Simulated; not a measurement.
Run report: NbTe2, single-point calculation

- system: NbTe2 (P-3m1, 3 atoms in the cell)
- method: DFT PBEsol, scalar-relativistic, plane waves, PAW, spin-polarised

The structure derives from a Materials Project entry. It belongs to a series of runs on one base structure; here: large parallel starting moments. Figures and captions count atoms from 1; the log counts them from 0 in places.

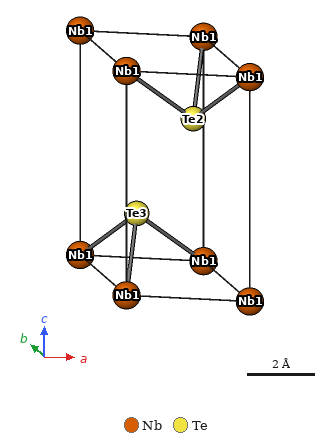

*The input geometry (ball-and-stick view of the cell of the calculation, seen at an oblique angle; atoms are numbered from 1 in the order of the input). An atom can appear more than once, as a periodic image.*

Near neighbours in the periodic cell (some may lie outside the picture): Nb has 6 Te at 2.81 Å; Te has 3 Nb at 2.81 Å.

### The input
```yaml
crystal:
  lattice:
    - [3.7204640793, 0.0, 0.0]
    - [-1.8602320397, 3.2220164065, 0.0]
    - [0.0, 0.0, 7.1482664684]
  atoms:
    - { symbol: Nb, position: [0.0, 0.0, 0.0], spin: 2.5 }
    - { symbol: Te, position: [0.6666666667, 0.3333333333, 0.74563223] }
    - { symbol: Te, position: [0.3333333333, 0.6666666667, 0.25436777] }
basis:
  ecutwfc: 420
kpoints:
  mp_grid: { grid: [12, 12, 6] }
hamiltonian:
  xc: pbesol
scf:
  occupations: { method: gaussian, width: 0.1 }
  lower_state_search: "off"
output:
  forces: true
  stress: true
  eigenvalues: true
  populations: true
  write_density: true
  write_potential: true
  elf: true
  volumetric_format: npy
magnetization:
  spin_polarized: true
```

Hardware: 1 thread of INTEL XEON PLATINUM @ 2.30GHz (Emerald Rapids), 24 GiB of memory available, shared host.

Command:
```bash
dft run input.yaml --threads 1 --pin off --max-ram 2560MiB --backend cpu --events-out ev --progress --plain --runs-dir out
```

### Log
```
Engine: dft, x86_64-unknown-linux-gnu
Pseudopotentials: kind: paw
Pseudopotential: Nb, paw, valence charge 13, recommended cutoff 420 eV (normal), Nb.paw
Pseudopotential: Te, paw, valence charge 16, recommended cutoff 420 eV (normal), Te.paw
Functional definition: PBEsol
  exchange = pbesol_x
  correlation = pbesol_c
Crystal: 3 atoms, lattice volume = 85.689 Å³
Basis set: ecut = 420 eV, 1703 PW (Γ), exchange–correlation on 50×50×96 points (8 copies of the dense FFT grid, shifted against one another)
Bands: 29, of which v1, the nominal top of the filled ones, is band 23 counted from 1 (22 counted from 0)
Symmetry: 12 space group operations
Space group: P-3m1 (ITA 164), of the structure as read, at distance tolerance 4.4e-5 Å
Magnetic group: BNS 164.85 (UNI 1315), of the structure as read, at distance tolerance 4.4e-5 Å
k-points: 100 of 864
Non-local potential: Nb, projectors of the file, l = 0: 3, l = 1: 2, l = 2: 2, l = 3: 1
Non-local potential: Te, projectors of the file, l = 0: 2, l = 1: 2, l = 2: 2, l = 3: 2
PAW form: soft (Blöchl's): semilocal exchange-correlation on the pseudo side does not see the compensation charge
PAW frozen core: Nb, regenerated for the run's functional, and the local potential with it (the file was generated under x = pbe(κ = 0.804, μ = 0.2195149727645171), c = pbe(β = 0.06672455060314922))
PAW frozen core: Te, regenerated for the run's functional, and the local potential with it (the file was generated under x = pbe(κ = 0.804, μ = 0.2195149727645171), c = pbe(β = 0.06672455060314922))
PAW one-centre angular grid: Nb, 590 points (default); XC on 64 Gauss nodes
PAW one-centre angular grid: Te, 590 points (default); XC on 64 Gauss nodes
Initial density: superposition of atomic densities (chi_scale 0.1, normalization cell)
Starting moments: Σ|m| = 2.5 μB on 1 of 3 sites
Initial wavefunctions: pseudopotential atomic-orbital guess
Functional: x = pbesol(κ = 0.804, μ = 0.12345679012345678), c = pbesol(β = 0.046)
SCF iter   1: F=—  HF=-18299.992401 eV  |F-HF|=—  |Δ(HF+E_count)|=         —  Δρ=6.49e-2 (↑6.49e-2 ↓3.27e-2)  dr2=3.48e0  dr2_m=1.61e0  M=0.641 μB ∫|m|=0.948 μB  β_m=0.30  ethr=3.10e-3  ⟨swp⟩=6.3  Hψ=26551  notcnv=0
preconditioner: auto → Kerker (q_TF=auto, 2.451 Å⁻¹)  [metal: Δε(μ)=0.018 eV  Ē_g=8.287 eV  σ=0.100 eV  W_gap=0.10  n_scr=22 (ndim 8)  ℏωp=16.5 eV  f_vac=0.017  D(μ)=1.16/eV (n_scr^D=2)]
spin=Collinear: Kerker preconditioning applied to the charge; magnetization (m = ρ↑ − ρ↓) channel mixes plain (no charge-response kernel on spin).
SCF iter   2: F=—  HF=-18299.711621 eV  |F-HF|=—  |Δ(HF+E_count)|=   2.81e-1  Δρ=4.29e-2 (↑4.29e-2 ↓2.62e-2)  dr2=1.16e0  dr2_m=8.09e-1  M=0.610 μB ∫|m|=0.894 μB  β_m=0.30  ethr=3.10e-3  ⟨swp⟩=2.1  Hψ=8441  notcnv=0  defer=308
SCF iter   3: F=—  HF=-18299.596092 eV  |F-HF|=—  |Δ(HF+E_count)|=   1.16e-1  Δρ=2.49e-2 (↑2.18e-2 ↓2.49e-2)  dr2=4.44e-1  dr2_m=4.00e-1  M=0.584 μB ∫|m|=0.854 μB  β_m=0.30  ethr=2.58e-3  ⟨swp⟩=2.4  Hψ=8104  notcnv=0  defer=335
SCF iter   4: F=—  HF=-18299.655165 eV  |F-HF|=—  |Δ(HF+E_count)|=   5.91e-2  Δρ=2.31e-2 (↑2.31e-2 ↓1.29e-2)  dr2=2.80e-1  dr2_m=2.44e-1  M=0.506 μB ∫|m|=0.734 μB  β_m=0.30  ethr=9.86e-4  ⟨swp⟩=2.7  Hψ=8075  notcnv=0  defer=379
SCF iter   5: F=—  HF=-18299.643864 eV  |F-HF|=—  |Δ(HF+E_count)|=   1.13e-2  Δρ=1.34e-2 (↑1.23e-2 ↓1.34e-2)  dr2=2.94e-2  dr2_m=1.27e-1  M=0.481 μB ∫|m|=0.685 μB  β_m=0.30  ethr=6.21e-4  ⟨swp⟩=2.1  Hψ=8178  notcnv=0  defer=379
SCF iter   6: F=—  HF=-18299.670491 eV  |F-HF|=—  |Δ(HF+E_count)|=   2.66e-2  Δρ=1.14e-2 (↑1.14e-2 ↓8.78e-3)  dr2=1.90e-2  dr2_m=7.89e-2  M=0.428 μB ∫|m|=0.606 μB  β_m=0.30  ethr=6.54e-5  ⟨swp⟩=2.1  Hψ=10645  notcnv=0  defer=379
SCF iter   7: F=—  HF=-18299.683343 eV  |F-HF|=—  |Δ(HF+E_count)|=   1.29e-2  Δρ=7.77e-3 (↑7.66e-3 ↓7.77e-3)  dr2=7.86e-4  dr2_m=4.65e-2  M=0.394 μB ∫|m|=0.551 μB  β_m=0.30  ethr=4.21e-5  ⟨swp⟩=1.6  Hψ=6482  notcnv=0  defer=379
SCF iter   8: F=—  HF=-18299.693630 eV  |F-HF|=—  |Δ(HF+E_count)|=   1.03e-2  Δρ=6.18e-3 (↑6.18e-3 ↓6.03e-3)  dr2=3.66e-4  dr2_m=2.93e-2  M=0.358 μB ∫|m|=0.497 μB  β_m=0.30  ethr=1.75e-6  ⟨swp⟩=2.0  Hψ=9888  notcnv=0  defer=379
Mixer restart at iter 8: flushing history
spin-set hold released at iteration 8 (site moments contracting): the magnetisation degrees of freedom join the quasi-Newton model from the next iteration; the mixer history was flushed
SCF iter   9: F=—  HF=-18299.700860 eV  |F-HF|=—  |Δ(HF+E_count)|=   7.23e-3  Δρ=4.93e-3 (↑4.93e-3 ↓4.85e-3)  dr2=1.51e-4  dr2_m=1.88e-2  M=0.327 μB ∫|m|=0.450 μB  β_m=0.56  ethr=8.12e-7  ⟨swp⟩=2.0  Hψ=6970  notcnv=0  defer=379
SCF iter  10: F=—  HF=-18299.717352 eV  |F-HF|=—  |Δ(HF+E_count)|=   1.65e-2  Δρ=1.46e-3 (↑1.46e-3 ↓1.35e-3)  dr2=3.97e-5  dr2_m=1.55e-3  M=0.191 μB ∫|m|=0.253 μB  β_m=0.82  ethr=3.36e-7  ⟨swp⟩=3.0  Hψ=11386  notcnv=0  defer=379
SCF iter  11: F=—  HF=-18299.721258 eV  |F-HF|=—  |Δ(HF+E_count)|=   3.91e-3  Δρ=6.17e-4 (↑4.70e-4 ↓6.17e-4)  dr2=1.40e-4  dr2_m=2.27e-4  M=0.096 μB ∫|m|=0.122 μB  β_m=0.91  ethr=8.82e-8  ⟨swp⟩=3.1  Hψ=12319  notcnv=0  defer=378
SCF iter  12: F=—  HF=-18299.722170 eV  |F-HF|=—  |Δ(HF+E_count)|=   9.12e-4  Δρ=2.80e-4 (↑2.80e-4 ↓1.61e-4)  dr2=8.66e-5  dr2_m=3.35e-5  M=0.037 μB ∫|m|=0.045 μB  β_m=0.85  ethr=8.82e-8  ⟨swp⟩=3.0  Hψ=11026  notcnv=0  defer=379
SCF iter  13: F=—  HF=-18299.722293 eV  |F-HF|=—  |Δ(HF+E_count)|=   1.23e-4  Δρ=6.39e-5 (↑4.88e-5 ↓6.39e-5)  dr2=1.45e-6  dr2_m=2.39e-6  M=0.008 μB ∫|m|=0.009 μB  β_m=0.93  ethr=8.82e-8  ⟨swp⟩=2.2  Hψ=10158  notcnv=0  defer=379
SCF iter  14: F=—  HF=-18299.722299 eV  |F-HF|=—  |Δ(HF+E_count)|=   6.57e-6  Δρ=2.05e-5 (↑1.50e-5 ↓2.05e-5)  dr2=1.94e-7  dr2_m=2.33e-7  M=-0.003 μB ∫|m|=0.004 μB  β_m=0.94  ethr=3.22e-9  ⟨swp⟩=3.0  Hψ=11072  notcnv=0  defer=379
iter 15 did not close the SCF: its close was put off for a magnetic moment that had not settled (scf_convergence_deferred on its scf_iter line)
SCF iter  15: F=-18299.722300 eV  HF=-18299.722300 eV  |F-HF|=8.83e-9  |Δ(HF+E_count)|=   8.05e-7  Δρ=5.37e-6 (↑3.93e-6 ↓5.37e-6)  dr2=3.06e-8  dr2_m=1.44e-8  M=-0.001 μB ∫|m|=0.001 μB  β_m=0.97  ethr=2.22e-10  ⟨swp⟩=15.9  Hψ=42270  notcnv=0
SCF iter  16: F=-18299.722300 eV  HF=-18299.722300 eV  |F-HF|=1.15e-9  |Δ(HF+E_count)|=   5.96e-8  Δρ=7.58e-7 (↑7.29e-7 ↓7.58e-7)  dr2=3.60e-9  dr2_m=4.01e-11  M=-0.000 μB ∫|m|=0.000 μB  ethr=6.81e-11  ⟨swp⟩=6.4  Hψ=33384  notcnv=0
WARN: the starting moments were not kept: the SCF closed with an absolute magnetisation of 1.1e-5 μB, where they sum to 2.5 μB in size (1 site). That is at most 0.1 of that sum. Measured as dr2_m measures the in/out step, that magnetisation stands 1.4e-11 eV from none, at or under the dr2_threshold of 1.0e-7 eV: it is no larger than a step whose dr2_m would equal this threshold. The system may hold no moment; this SCF shows only that its start led to no more than that. To try another start: raise the starting moments (crystal.atoms[].spin, magnetization.per_species, magnetization.initial_magnetization, or on a non-collinear deck that types none of these the spinor_matrix: blocks that start its atoms; where the total moment is fixed, keep their sum and leave initial_magnetization as it is; typed ones take the place of any that the run laid by itself, positive ones on a crystal's lanthanoids without a Hubbard term where scf.initial_density.shell_occupations: [] is typed) or, if the notice of its spin-set hold's release reads "site moments contracting" or "site moments show no strong build", lengthen the hold (scf.mixing.spin_hold: { on: { confirm: 4 } }). Each may lead to a state that holds a moment. A second SCF, from the converged charge density, with the starting moments and any scf.initial_density.shell_occupations laid on it anew, would have followed, and was not run: the deck does not ask for one (magnetization.retry_lost_moments is false, the default). To let it run, set magnetization.retry_lost_moments: true and run the deck again, where that key's refused combinations let it; where memory then withholds it, that run's warning says so.
SCF 1 converged in 16 iterations: F = -18299.722300 eV  dr2 = 3.60e-9
  greatest PAW one-centre occupation: 0.998 electrons in one spin orbital (limit 2), on the Te atom at site 2 (counted from 0), in its partial waves of l = 2
```

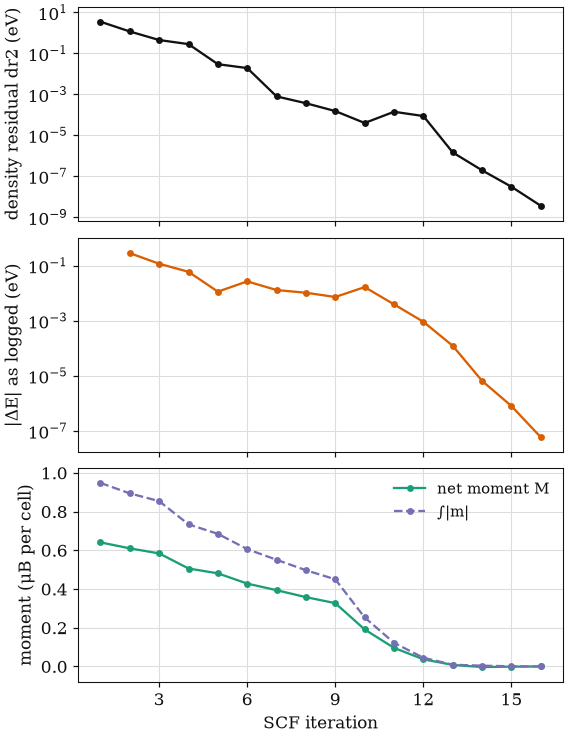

*Convergence of the self-consistent field: density residual dr2, size of the energy change and magnetic moment against the SCF iteration.*

The residual comes down, with one marked jump up, by a factor of about 4, at step 11. The net moment goes from 0.6 to 0.0 μB per cell, and ∫|m| falls to zero.

```
SCF converged after 16 iterations
Magnetization: -0.0000 μB (22.5000 up, 22.5000 down)
Absolute magnetization: 0.0000 μB (∫|ρ↑−ρ↓|, with the PAW one-centre terms)
Spin contamination: 0.0000 ħ² per cell (⟨S²⟩ above its minimum at these occupations)
Per-site moments (μB) at R_I (Å): [(-4.365586477969215e-6, 1.1608870193246015), (-1.3317303764614851e-6, 1.1608870193246015), (-1.3317303764575837e-6, 1.1608870193246017)]
Free energy (F): -18299.722300 eV
Harris-Foulkes:  -18299.722300 eV  (|F-HF|=1.15e-9)
Internal energy: -18299.709194 eV  (E = F + TS)
E sigma→0 (E₀):  -18299.715747 eV
Entropy (-TS):   -0.013106 eV (-4.369 meV/atom)
Fermi energy:    10.515619 eV
--- Per-component energies (eV) ---
  E_band       = -637.008859
  E_kinetic    = 753.603755
  E_local      = -3713.128511  (includes V_loc(G=0)·N_el)
  E_nonlocal   = -493.687428
  E_hartree    = 2052.821676
  E_xc         = -420.187226
  E_vxc        = -419.516197  (∫ρ·V_xc dr)
  E_paw        = -12187.728952  (= ΣΔE_a)
  E_vpaw       = -869.925427  (= ΣTr[D̂ρ^β])
  E_aug_tail   = -0.000336  (compensation charges beyond the density's cutoff)
  E_ewald      = -4292.340511
  E_core_change = 0.938339  (= ΣΔE_core)
  E_smearing   = -0.013106  (= −TS)
  E_closure    = 0.000000  (closes the sum)
  Σ components = -18299.722300   (vs F -18299.722300, Δ=0.00e0)
--- Forces (eV/Å), atoms counted from 1 ---
  atom   1  Nb     0.00000000    -0.00000000     0.00000000
  atom   2  Te    -0.00000000     0.00000000     0.15805662
  atom   3  Te     0.00000000    -0.00000000    -0.15805662
  max |Σ_I F_I| component: 2.31e-18 eV/Å
--- Stress (GPa, compression-positive) ---
       -3.867795       0.000000      -0.000000
       -0.000000      -3.867795      -0.000000
        0.000000      -0.000000      -2.482834
  P = ⅓ Tr σ = -3.4061 GPa (-34.061 kbar)
--- Band table (eV; the first three rows and the last of 200) ---
  k-point 0 ↑: bands = ["-44.8101", "-26.1250", "-26.1250", "-26.1223", "-26.1223", "-26.0872", "-26.0872", "-26.0871", "-26.0871", "-26.0702", "-26.0685", "-20.8796", "-20.8796", "-20.8586", "-1.9806", "-0.8514", "5.1447", "8.3534", "8.3534", "9.8740", "10.0758", "10.5358", "10.5358", "11.4920", "11.4920", "14.0304", "14.0304", "15.6180", "15.7506"]
  k-point 1 ↑: bands = ["-44.8101", "-26.1250", "-26.1250", "-26.1222", "-26.1222", "-26.0873", "-26.0873", "-26.0869", "-26.0869", "-26.0701", "-26.0686", "-20.8795", "-20.8795", "-20.8586", "-1.9343", "-0.9298", "5.3381", "8.3591", "8.3591", "9.1013", "10.5345", "10.5345", "10.5784", "11.4543", "11.4543", "14.0965", "14.0965", "15.7104", "16.0684"]
  k-point 2 ↑: bands = ["-44.8101", "-26.1251", "-26.1251", "-26.1221", "-26.1221", "-26.0875", "-26.0875", "-26.0867", "-26.0867", "-26.0698", "-26.0689", "-20.8795", "-20.8795", "-20.8586", "-1.8155", "-1.1103", "5.8371", "8.1619", "8.3708", "8.3708", "10.5319", "10.5319", "10.8773", "11.3825", "11.3825", "14.2280", "14.2280", "15.8312", "16.8983"]
  k-point 99 ↓: bands = ["-44.8016", "-26.1223", "-26.1169", "-26.1169", "-26.1158", "-26.0911", "-26.0911", "-26.0904", "-26.0872", "-26.0633", "-26.0633", "-20.9631", "-20.9631", "-20.8168", "-0.0434", "-0.0434", "6.3580", "6.3580", "6.4164", "7.3747", "8.0236", "8.0236", "11.3021", "11.3021", "11.6150", "13.9904", "13.9904", "16.4758", "16.4758"]
--- Löwdin populations: 3 sites ---
  site symbol       q [e]    m [muB]
     0     Nb     12.9457    -0.0000
     1     Te     15.9442    -0.0000
     2     Te     15.9442    -0.0000
  spilling = 0.003688 (of n_electrons = 45.000000)
```

### File populations.tsv
```
# site	symbol	l	j	q_up	q_dn
# orbitals = lowdin
# n_electrons = 45.000000
# spilling = 0.003688
0	Nb	0_4S	-	0.980141	0.980141
0	Nb	0_5S	-	0.296756	0.296756
0	Nb	1_4P	-	2.997926	2.997926
0	Nb	2_4D	-	2.198045	2.198051
1	Te	0_5S	-	0.904410	0.904410
1	Te	1_5P	-	2.068787	2.068789
1	Te	2_4D	-	4.998879	4.998879
2	Te	0_5S	-	0.904410	0.904410
2	Te	1_5P	-	2.068787	2.068789
2	Te	2_4D	-	4.998879	4.998879
```

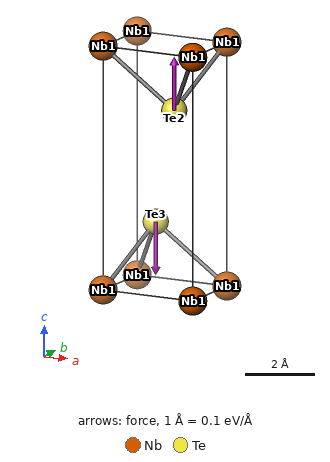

*Forces on the atoms as pink arrows (ball-and-stick view of the cell of the calculation, seen slightly off an axis; atoms are numbered from 1 in the order of the input).*

The largest act on Te2, Te3 (0.16 eV/Å). The geometry is not a stationary point of this energy.

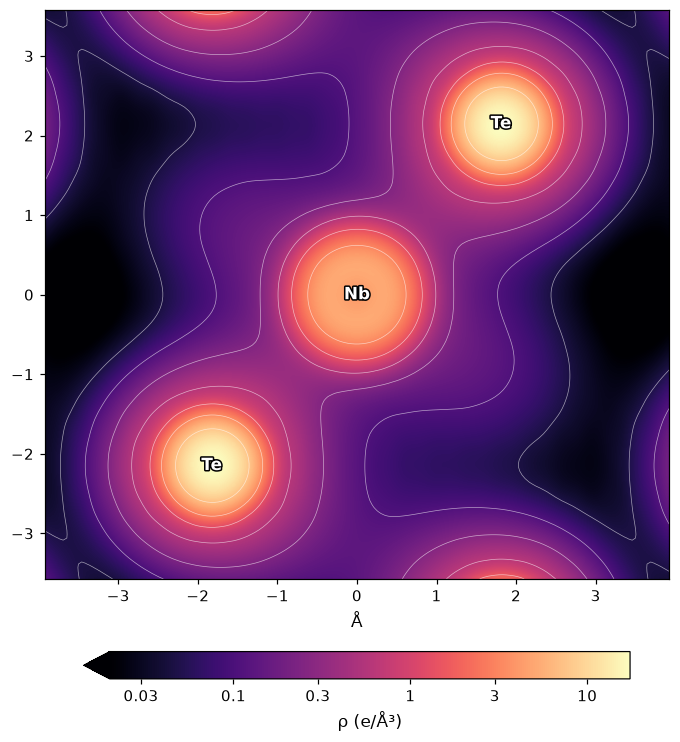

*Valence charge density (pseudo) on the (110) plane of the conventional cell.*

The section cuts through Nb and Te sites. Nb–Te (2.81 Å): ρ at the midpoint is about 0.38 e/Å³. Away from the nuclei the density in this plane falls to 0.01 e/Å³ at its lowest. The fields are those of the smooth PAW valence density.

### Results in brief

| quantity | value |
| --- | --- |
| outcome | converged |
| space group (tolerance 0.01 Å) | P-3m1 (164) |
| electrons treated | 45 |
| free energy | −18299.7223 eV |
| Fermi energy | 10.516 eV |
| gap on the k-point mesh | none (metallic) |
| net moment of the cell | 0.00 μB |
| integrated absolute moment | 0.00 μB |
| pressure | −3.41 GPa |
| largest force (length of the vector) | 0.158 eV/Å |
| wall time | 24 s |
| peak memory | 0.64 GiB |

The program warns: some starting moments were not kept.
